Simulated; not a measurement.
# Where Br_O puts its levels in the gap of SrO (Fm-3m), part 2 of 2

Wanted: the transition levels of a substitutional impurity in SrO (Fm-3m), from a cell of 54 host atoms with 1 O taken out and 1 Br put in.

Place-levels on r2SCAN runs: charge-transition levels and formation energies with image-charge correction and potential alignment at the atomic sites; PAW set soft_1.

So far: The structure; The runs of each charge state; place-levels, r2SCAN.

## (3) place-levels, r2SCAN (continued)

Levels between the charges placed, in eV above the valence top:

|  | gap (eV) | (+1/0) | (0/−1) |
| --- | --- | --- | --- |
| r2SCAN | 3.80 | 3.84 | 3.86 |

Corrections by state:

| charge | moment (μB) | image terms and alignment (eV) | band filling (eV) | ε used | over the lowest of its charge, as the program ranks them, band filling apart (eV) |
| --- | --- | --- | --- | --- | --- |
| +1 | 0.0 | 0.330 | - | 21.43 | 0.000 |
| 0 | 1.0 | 0.000 | -0.028 | - | 0.000 |
| −1 | 0.0 | -0.172 | -0.195 | 21.43 | 0.000 |
| −1 | 2.0 | -0.170 | - | 21.43 | 0.345 |

The charged structures listed were also run neutral, and place-levels reads from each pair, by the potential or the spins, how wide the charge is by which they differ; that can be the carrier of either run.

| charge | rms radius (Å) | spread where it is widest against the cell (Å) | wide from (Å) | reading |
| --- | --- | --- | --- | --- |
| +1 | 6.8 | 3.93 | 1.55 | wide |
| −1 | 6.7 | 3.84 | 1.55 | wide |

The neutral runs of these pairs need not share the spin of the lowest neutral state, and very wide values only mean spread over the cell.

From the program's caveats on the states, each cut to its opening words:

- charge +1, −1 (2 μB): how wide its charge is, is not read beside other atoms or cores, and a band state would take no correction
- charge +1, 0 (1 μB), −1, −1 (2 μB): its alignment with the host at atomic sites is doubtful: the cell is too small to show whether the defect's potential has decayed: take a larger one
- charge 0 (1 μB): a band-filling correction moves a carrier to the host's band edge, which changes its energy by -0.028 eV
- charge 0 (1 μB): its moments are held at its close (magnetization.spin_locking), by a field of 0.081 eV a Bohr magneton, and its energy and levels are of the state that this [...]
- charge 0 (1 μB), −1 (2 μB): flagged: stability check not made
- charge −1: it parts from the run at its places by a charge that spreads by about 3.8 Å along one vector (1.5 Å or more is wide), by its potential at epsilon 3.86, taken [...]
- charge −1: a band-filling correction moves a carrier to the host's band edge, which changes its energy by -0.195 eV
- charge −1: the host's ions (past the first shell or, of a walk that freed a part, those that it held) aren't shown at rest: they stand up to 0.059 Å off their sites, 0.34 [...]
- charge −1 (2 μB): its moments are held at its close (magnetization.spin_locking), by a field of 0.285 eV a Bohr magneton, and its energy and levels are of the state that this [...]

The host's formation energy from the elements is -2.976 eV per atom; it sets how far the chemical potentials can move.

Limit set by the element alone; other compounds of these elements are not counted. Chemical potentials from the elements' reference states: O 0.00 eV, Sr -5.95 eV, Br 0.00 eV. Formation energy by charge state (O-rich; gap 3.80 eV):

| charge | at valence top (eV) | at conduction bottom (eV) | correction included (eV) |
| --- | --- | --- | --- |
| +1 | 1.24 | 5.04 | 0.33 |
| 0 | 5.08 | 5.08 | -0.03 |
| −1 | 8.93 | 5.13 | -0.37 |

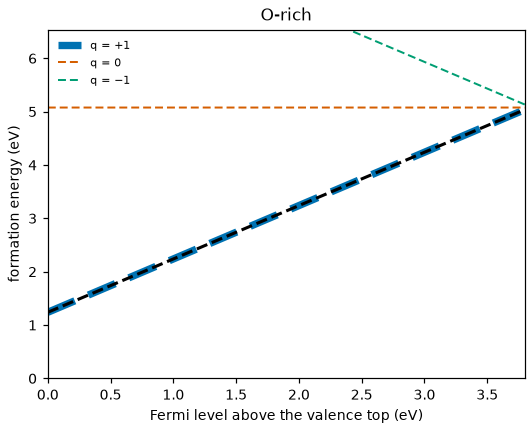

Formation energy against Fermi level; the thick line follows the lowest charge state.

Limit set by the element alone; other compounds of these elements are not counted. Chemical potentials from the elements' reference states: Sr 0.00 eV, O -5.95 eV, Br 0.00 eV. Formation energy by charge state (Sr-rich; gap 3.80 eV):

| charge | at valence top (eV) | at conduction bottom (eV) | correction included (eV) |
| --- | --- | --- | --- |
| +1 | -4.71 | -0.91 | 0.33 |
| 0 | -0.87 | -0.87 | -0.03 |
| −1 | 2.98 | -0.82 | -0.37 |

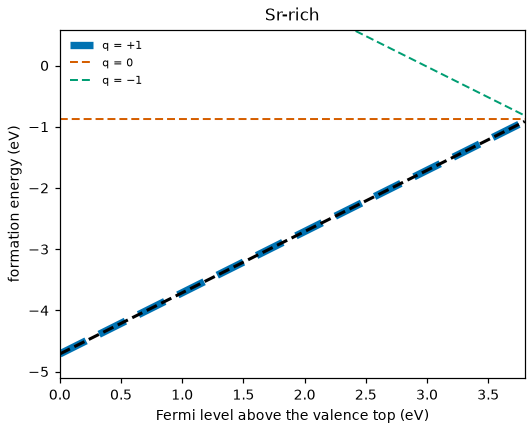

Formation energy against Fermi level; the thick line follows the lowest charge state.

## (4) Effect of the sampling

The relaxations' own energies give the levels at their sampling, for comparison.

levels.relax_mesh.yaml reads:

```yaml
host:
  run: host.relax.run
  levels_from: { run: edges.relax.run }
states: [qm1.relax.run, q0_M1.relax.run, qp1.relax.run, qm1_M2.relax.run]
chemical_potentials:
  O:
    energy: -565.989614
    dataset: <sha256 of the dataset>
  Br:
    energy: -2792.869391
    dataset: "<sha256 of the dataset>"
```

Run with:

```
> dft place-levels levels.relax_mesh.yaml -- --threads 4 --pin off --max-ram 15073MiB
```

Output:

```text
[...]
formation energy of charge +1: +1.247 eV with the Fermi level at the valence edge
formation energy of charge 0: +5.094 eV with the Fermi level at the valence edge
formation energy of charge -1: +8.970 eV with the Fermi level at the valence edge
  edges by r2scan of host.levels_from (edges.relax.run), its mesh sampled to repeats of 32.84 Å (the valence edge +0.075 eV and the conduction edge -0.477 eV from those of the host's own run), gap 3.799 eV; the host is sampled to repeats of 10.95 Å
[... the lines on each state left out ...]
```

The job ended after 0.16 s (4 threads of Arm Neoverse V2, shared host).

Levels between neighbouring charges, in eV above the valence top:

|  | gap (eV) | (+1/0) | (0/−1) |
| --- | --- | --- | --- |
| one point at (¼, ¼, ¼) | 3.80 | 3.85 | 3.88 |
| a 2×2×2 shifted mesh | 3.80 | 3.84 | 3.86 |

Going from one point at (¼, ¼, ¼) to a 2×2×2 shifted mesh moves formation energies against the elements by up to 0.04 eV; band-filling terms, which differ between samplings, are in these energies.

## (5) What came out

| Quantity | Value |
| --- | --- |
| gap of the host | 3.80 eV (r2SCAN) |
| level (plus 1/0) | 3.84 eV above the valence top, past the conduction bottom (3.87 eV above the valence top without the band-filling term) |
| level (0/minus 1) | 3.86 eV above the valence top, past the conduction bottom (4.02 eV above the valence top without the band-filling term) |
| lowest of the charges placed, just above the valence top (0.02 eV) | +1 |
| lowest of the charges placed, just below the conduction bottom (0.02 eV) | +1 |
| lowest formation energy at mid-gap of the charges run, O-rich | 3.14 eV |
| lowest formation energy at mid-gap of the charges run, Sr-rich | -2.81 eV |

Of the charges placed (−1, 0 and +1), +1 is the lowest from 0.02 eV above the valence top to 0.02 eV below the conduction bottom, a gap of 3.80 eV. Charges above +1 were not placed, so these runs say nothing of levels that involve them. States placed: +1 at 0 μB; 0 at 1 μB; −1 at 0 μB and 2 μB. Other spin states or structures, where not listed, weren't placed. The program finds carriers beyond a band edge of the host and adds a band-filling term at charge −1 (-0.19 eV) and 0 (-0.03 eV); steps to such a charge show no bound level, and a defect level inside a band would be read the same way. Br is taken at its element; compounds, which aren't counted here, bound the chemical potentials and would shift these formation energies. The lowest formation energy (Sr-rich) is negative across the gap, so the defect would form by itself: these chemical potentials lie beyond what competing compounds allow, or the host is unstable against it. Going from one point at (¼, ¼, ¼) to a 2×2×2 shifted mesh moves formation energies against the elements by up to 0.04 eV; band-filling terms, which differ between samplings, are in these energies. The program doubts the alignment of potentials for at least one state, a sign that the cell is small. Keep in mind: r2SCAN makes the gap too small and tends to spread out bound carriers; where a gas molecule sets a chemical potential or the host's formation energy, its binding is uncorrected; force components of up to 0.11 eV/Å remain in a run at the final settings.

[Logs are printed without paths, hosts, clocks, repeated set-up lines and the standing remarks that a program may print on its own settings, such as how far it seeks lower states.]

[Hosts, paths, dates, database ids (printed as entryN), source tags and the programs' standing remarks are cut or masked in the printed files.]

[Where a table of states has a column of steps, it counts the stored structures, which are thinned; the runs took as many ionic steps or more.]

[A defect's name tells the site on which it was built; relaxed atoms can leave that site.]

[For some hosts the program warned that the k-mesh of the response run may be too coarse for force constants and the static dielectric constant; such warnings are not shown here.]
